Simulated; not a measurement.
# Counting the atoms in a cell of KHF₂

KHF₂ in the tetragonal space group I4/mcm, a = 5.628 Å and c = 6.760 Å. The picture shows the structure after relaxing cell and atoms with PBEsol.

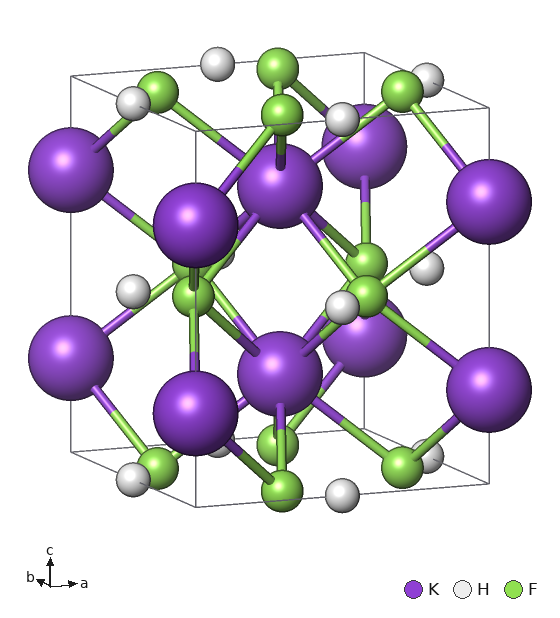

The picture shows more atoms than one cell owns: a corner is shared by eight cells, an edge by four and a face by two. That gives:

| element | place | drawn | share of each | atoms |
| --- | --- | --- | --- | --- |
| K | on an edge | 8 | 1/4 | 2 |
| K | inside | 2 | 1 | 2 |
| H | on an edge | 8 | 1/4 | 2 |
| H | on a face | 4 | 1/2 | 2 |
| F | on a face | 8 | 1/2 | 4 |
| F | inside | 4 | 1 | 4 |

So the cell holds 4 K, 4 H and 8 F, which is four formula units of KHF₂.

Its volume is 214.15 Å³ and the atoms in it weigh 312.41 u, so the density is 312.41 × 1.6605 / 214.15 = 2.42 g/cm³.

Measured cost: 8.9 s on 4 threads of Intel Xeon 6975P-C (Granite Rapids), shared host (cell relaxation, PBEsol, KHF2, 8 atoms, k-mesh 6×6×6, cutoff 420 eV).
